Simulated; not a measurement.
Run report: TiRh, geometry relaxation (part 1 of 2)

System: TiRh (P4/mmm, 2 atoms in the cell).
Method: DFT LDA, scalar-relativistic, plane waves, PAW, no spin polarisation.

The structure derives from an entry of the Crystallography Open Database. Figures and captions count atoms from 1; the log counts them from 0 in places.

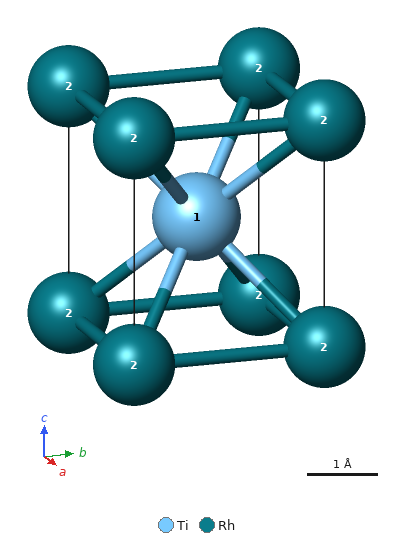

Fig. 1: The input geometry (ball-and-stick view of the cell of the calculation, seen slightly off an axis; atoms are numbered from 1 in the order of the input). An atom can appear more than once, as a periodic image. Near neighbours in the periodic cell (some may lie outside the picture): Ti has 8 Rh at 2.65 Å and 4 Ti at 2.89 Å; Rh has 4 Rh at 2.89 Å and 8 Ti at 2.65 Å.

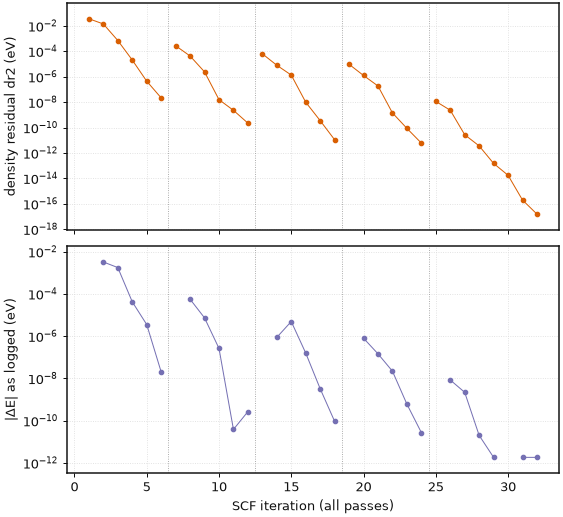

Fig. 2: Convergence of the self-consistent field: density residual dr2 and size of the energy change against the SCF iteration. The dotted lines part the SCF passes of the relaxation: geometry steps, rejected trials and re-solves on a re-selected basis. The 5 passes take 6 to 8 iterations each, 32 in all.

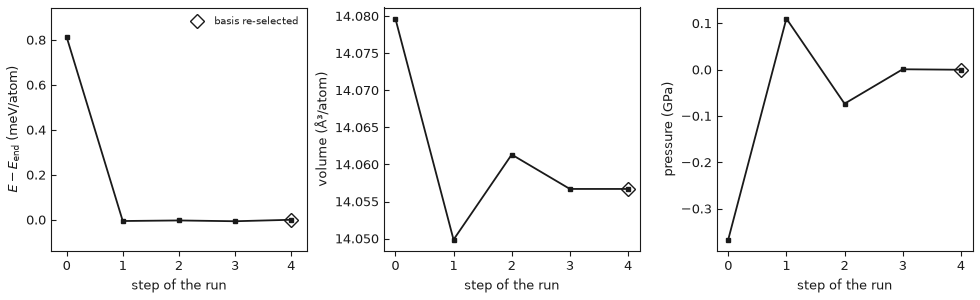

Fig. 3: Progress of the relaxation, step by step (the first geometry is step 0 here and step 1 in the log).

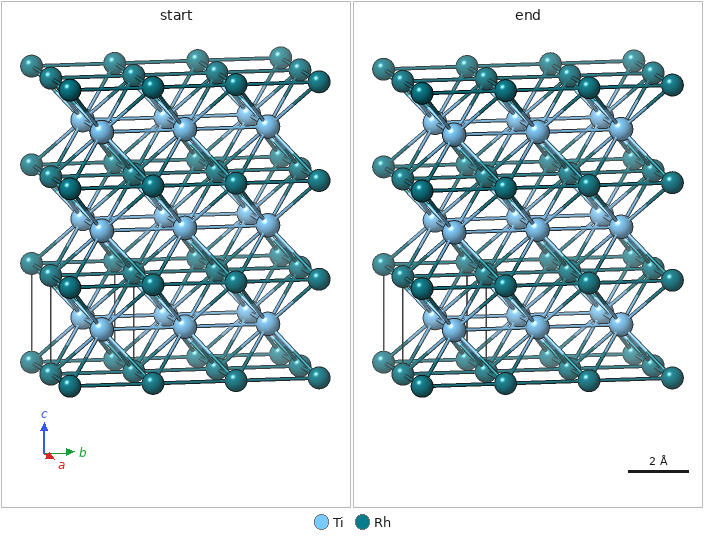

Fig. 4: Before (left) and after (right) the relaxation, at one scale (ball-and-stick view of the cell of the calculation, repeated 2 × 3 × 3, seen slightly off an axis). The atoms keep their places relative to the cell (all moves are under 0.005 Å). Cell: a = b 2.887 → 2.900 Å (+0.5 %), c 3.378 → 3.343 Å (−1.1 %). Volume −0.2 %. Among the contacts that change: Ti1–Ti1 2.887 → 2.900 Å, Rh2–Rh2 2.887 → 2.900 Å, Ti1–Rh2 2.650 → 2.645 Å. The space group stays P4/mmm (No. 123). The energy falls by 0.8 meV per atom in 3 geometry steps. All forces vanish by symmetry, so only the cell relaxes. Pressure: −0.37 GPa at the start and 0.00 GPa at the end. A last SCF at the same geometry on a re-selected plane-wave basis shifts the energy by +0.0 meV per atom. (Atoms are counted from 1 in the order of the input.)

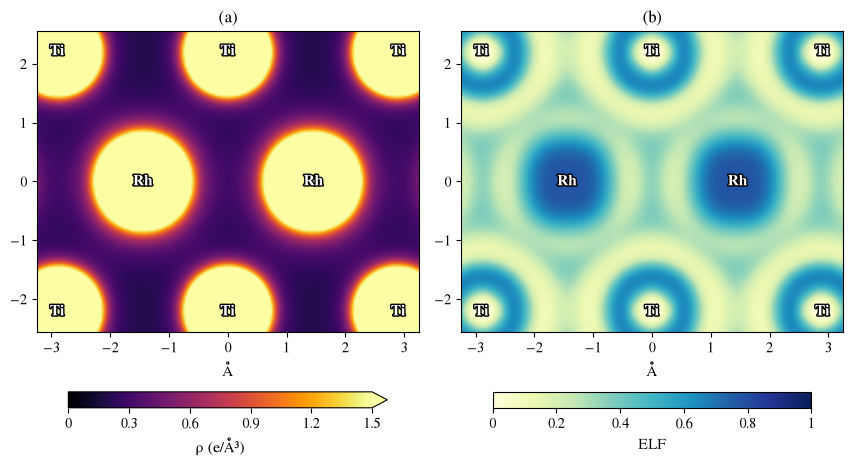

Fig. 5: (a) valence charge density (pseudo); (b) electron localisation function on the (101̄) plane of the conventional cell. Atoms in the plane: Ti and Rh. Ti–Rh (2.65 Å): ρ is about 0.34 e/Å³ halfway; the ELF is about 0.25 at the midpoint (no localised pair between them). Ti–Ti (2.90 Å): ρ is about 0.2 e/Å³ halfway; the ELF is about 0.20 at the midpoint; no shared electron pair. Rh–Rh (2.90 Å): ρ at the midpoint is about 0.3 e/Å³; the ELF is about 0.35 at the midpoint; no localised pair between them. Away from the nuclei the density in this plane falls to 0.2 e/Å³ at its lowest. The strong features right at Ti and Rh lie inside the PAW spheres (semicore, d or f shells) and say nothing about bonding. The fields are those of the smooth PAW valence density.

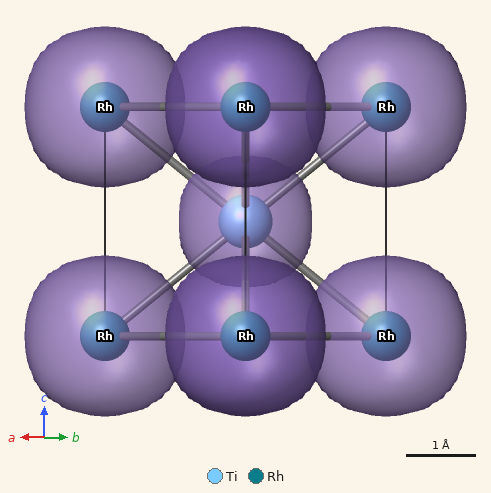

Fig. 6: Isosurface of the valence charge density (pseudo) at 0.4 e/Å³ (purple), seen along [110]. Sticks mark near contacts. The outline is the cell set on symmetry axes. At this value the density breaks into separate islands; it holds about 85 % of the electrons treated as valence (semicore included). It is pinched off along the Ti–Rh (2.65 Å), Ti–Ti (2.90 Å) and Rh–Rh (2.90 Å) contacts. On the grid the lowest density along these lines, outside the cores, is 0.31 e/Å³ (Ti–Rh, 2.65 Å), 0.2 e/Å³ (Ti–Ti, 2.90 Å) and 0.3 e/Å³ (Rh–Rh, 2.90 Å).

These pictures come from the run below.

The input
```yaml
crystal:
  lattice:
    - [2.8871120744, 0.0, 0.0]
    - [0.0, 2.8871120744, 0.0]
    - [0.0, 0.0, 3.3782761936]
  atoms:
    - { symbol: Ti, position: [0.5, 0.5, 0.5] }
    - { symbol: Rh, position: [0.0, 0.0, 0.0] }
basis:
  ecutwfc: 420
kpoints:
  mp_grid: { grid: [14, 14, 12] }
hamiltonian:
  xc: lda
scf:
  occupations: { method: gaussian, width: 0.1 }
output:
  forces: true
  stress: true
  eigenvalues: true
  write_density: true
  write_potential: true
  elf: true
  volumetric_format: npy
relax:
  adjacent_minimum: "off"
  f_tol: 0.005
  max_steps: 80
  cell: { stress_tol: 0.05 }
```

Run as:
```bash
dft run input.yaml --threads 1 --pin off --max-ram 3072MiB --backend cpu --events-out ev --progress --plain --runs-dir out
```

Output
```
Engine: dft, aarch64-unknown-linux-gnu
Pseudopotentials: kind: paw
Pseudopotential: Ti, paw, valence charge 12, recommended cutoff 420 eV (normal), Ti.paw
Pseudopotential: Rh, paw, valence charge 17, recommended cutoff 420 eV (normal), Rh.paw
Functional definition: SPW92
  exchange = slater_x
  correlation = pw_c
Crystal: 2 atoms, lattice volume = 28.159 Å³
Basis set: ecut = 420 eV, 559 PW (Γ)
Bands: 19, of which v1, the nominal top of the filled ones, is band 15 counted from 1 (14 counted from 0)
Symmetry: 16 space group operations
Space group: P4/mmm (ITA 123), of the structure as read, at distance tolerance 3.0e-5 Å
k-points: 252 of 2352
Non-local potential: Ti, projectors of the file, l = 0: 3, l = 1: 2, l = 2: 3, l = 3: 1
Non-local potential: Rh, projectors of the file, l = 0: 3, l = 1: 2, l = 2: 2, l = 3: 1
PAW form: soft (Blöchl's): semilocal exchange-correlation on the pseudo side does not see the compensation charge
PAW frozen core: Ti, regenerated for the run's functional, and the local potential with it (the file was generated under x = pbe(κ = 0.804, μ = 0.2195149727645171), c = pbe(β = 0.06672455060314922))
PAW frozen core: Rh, regenerated for the run's functional, and the local potential with it (the file was generated under x = pbe(κ = 0.804, μ = 0.2195149727645171), c = pbe(β = 0.06672455060314922))
PAW one-centre angular grid: Ti, 590 points (default); XC on 64 Gauss nodes
PAW one-centre angular grid: Rh, 590 points (default); XC on 64 Gauss nodes
Initial density: superposition of atomic densities (neutral atoms: chi_scale 0, normalization atom), corrected by the library's trained network
Initial wavefunctions: pseudopotential atomic-orbital guess
Functional: x = slater, c = lda
SCF iter   1: F=—  HF=-8730.479875 eV  |F-HF|=—  |Δ(HF+E_count)|=         —  Δρ=1.14e-2  dr2=3.62e-2  ethr=1.77e-3  ⟨swp⟩=4.2  Hψ=18679  notcnv=0
preconditioner: auto → none  [metal: Δε(μ)=0.002 eV  Ē_g=4.942 eV  σ=0.100 eV  W_gap=0.01  n_scr=6 (ndim 8)  ℏωp=25.2 eV  f_vac=0.000  D(μ)=3.05/eV (n_scr^D=40)  sad-step TF]
SCF iter   2: F=—  HF=-8730.476629 eV  |F-HF|=—  |Δ(HF+E_count)|=   3.25e-3  Δρ=6.33e-3  dr2=1.40e-2  ethr=1.25e-4  ⟨swp⟩=1.3  Hψ=6894  notcnv=0  defer=1
SCF iter   3: F=—  HF=-8730.474862 eV  |F-HF|=—  |Δ(HF+E_count)|=   1.77e-3  Δρ=1.26e-3  dr2=7.01e-4  ethr=4.83e-5  ⟨swp⟩=1.2  Hψ=4782  notcnv=0  defer=1
SCF iter   4: F=—  HF=-8730.474819 eV  |F-HF|=—  |Δ(HF+E_count)|=   4.22e-5  Δρ=3.17e-4  dr2=2.04e-5  ethr=2.42e-6  ⟨swp⟩=2.0  Hψ=5344  notcnv=0  defer=1
SCF iter   5: F=—  HF=-8730.474816 eV  |F-HF|=—  |Δ(HF+E_count)|=   3.55e-6  Δρ=5.64e-5  dr2=4.41e-7  ethr=7.04e-8  ⟨swp⟩=2.0  Hψ=6491  notcnv=0  defer=1
SCF iter   6: F=-8730.474816 eV  HF=-8730.474816 eV  |F-HF|=1.75e-8  |Δ(HF+E_count)|=   2.02e-8  Δρ=1.00e-5  dr2=2.14e-8  ethr=3.45e-10  ⟨swp⟩=9.0  Hψ=30448  notcnv=0
SCF 1 converged in 6 iterations: F = -8730.474816 eV  dr2 = 2.14e-8
  greatest PAW one-centre occupation: 1.000 electrons in one spin orbital (limit 2), on the Rh atom at site 1 (counted from 0), in its partial waves of l = 0
relax step   1: F+E_penalty+E_count = -8730.47481580 eV  Δ(F+E_penalty+E_count) = +0.000e0 eV  max|allowed force component| = 6.311e-30 eV/Å  Δτ_max = 0.0000 Å  P = -0.367 GPa  Ω = 28.159 Å³  (6 SCF iters, dr2 threshold 1.00e-7 eV, accepted)
Crystal: 2 atoms, lattice volume = 28.100 Å³
Basis set: ecut = 420 eV, 543 PW (Γ)
Initial density: handed on by an earlier stage of this run
Initial wavefunctions: those handed on with the density
iter 1 solved again at ethr=1.23e-6 eV; its pass at ethr=3.10e-3 eV (dr2=3.57e-4 eV) is discarded
SCF iter   1: F=—  HF=-8730.476517 eV  |F-HF|=—  |Δ(HF+E_count)|=         —  Δρ=1.35e-3  dr2=2.72e-4  ethr=1.23e-6  ⟨swp⟩=2.0  Hψ=28251  notcnv=0
preconditioner: auto → none  [metal: Δε(μ)=0.004 eV  Ē_g=4.969 eV  σ=0.100 eV  W_gap=0.02  n_scr=6 (ndim 8)  ℏωp=25.3 eV  f_vac=0.000  D(μ)=2.87/eV (n_scr^D=28)]
SCF iter   2: F=—  HF=-8730.476461 eV  |F-HF|=—  |Δ(HF+E_count)|=   5.62e-5  Δρ=6.19e-4  dr2=4.23e-5  ethr=9.37e-7  ⟨swp⟩=1.5  Hψ=5137  notcnv=0
SCF iter   3: F=—  HF=-8730.476454 eV  |F-HF|=—  |Δ(HF+E_count)|=   7.35e-6  Δρ=1.31e-4  dr2=2.39e-6  ethr=1.46e-7  ⟨swp⟩=1.0  Hψ=4788  notcnv=0
iter 4 did not close the SCF: its close was put off for the readings that it lacked (scf_convergence_deferred on its scf_iter line)
SCF iter   4: F=-8730.476453 eV  HF=-8730.476453 eV  |F-HF|=8.85e-9  |Δ(HF+E_count)|=   2.64e-7  Δρ=1.08e-5  dr2=1.56e-8  ethr=8.24e-9  ⟨swp⟩=1.8  Hψ=5632  notcnv=0
iter 5 did not close the SCF: its close was put off for the readings that it lacked (scf_convergence_deferred on its scf_iter line)
SCF iter   5: F=-8730.476453 eV  HF=-8730.476453 eV  |F-HF|=1.59e-9  |Δ(HF+E_count)|=  3.82e-11  Δρ=3.77e-6  dr2=2.25e-9  ethr=5.39e-11  ⟨swp⟩=2.3  Hψ=7935  notcnv=0
SCF iter   6: F=-8730.476453 eV  HF=-8730.476453 eV  |F-HF|=1.27e-10  |Δ(HF+E_count)|=  2.67e-10  Δρ=1.20e-6  dr2=2.21e-10  ethr=7.77e-12  ⟨swp⟩=4.2  Hψ=23595  notcnv=0
the search or the solves at the SCF's close seem to have found levels that the self-consistency loop had missed (the run counts 1). By its estimate they hold under 1e-12 electrons; where the run keeps them, the occupations were computed again with them
SCF 2 converged in 6 iterations: F = -8730.476453 eV  dr2 = 2.21e-10
relax step   2: F+E_penalty+E_count = -8730.47645349 eV  Δ(F+E_penalty+E_count) = -1.638e-3 eV  max|allowed force component| = 1.026e-29 eV/Å  Δτ_max = 0.0000 Å  P = +0.110 GPa  Ω = 28.100 Å³  energy of the carried Pulay correction = +3.010e-5 eV  (6 SCF iters, dr2 threshold 2.00e-7 eV, accepted)
Crystal: 2 atoms, lattice volume = 28.123 Å³
iter 1 solved again at ethr=2.28e-7 eV; its pass at ethr=3.10e-3 eV (dr2=6.60e-5 eV) is discarded
```

Cost: a run of the LDA cell relaxation behind this (2 atoms in its input) took 39 s on one thread of Arm Neoverse V1, with a peak memory of 0.42 GiB. The host was shared with other jobs. The program was a development build.
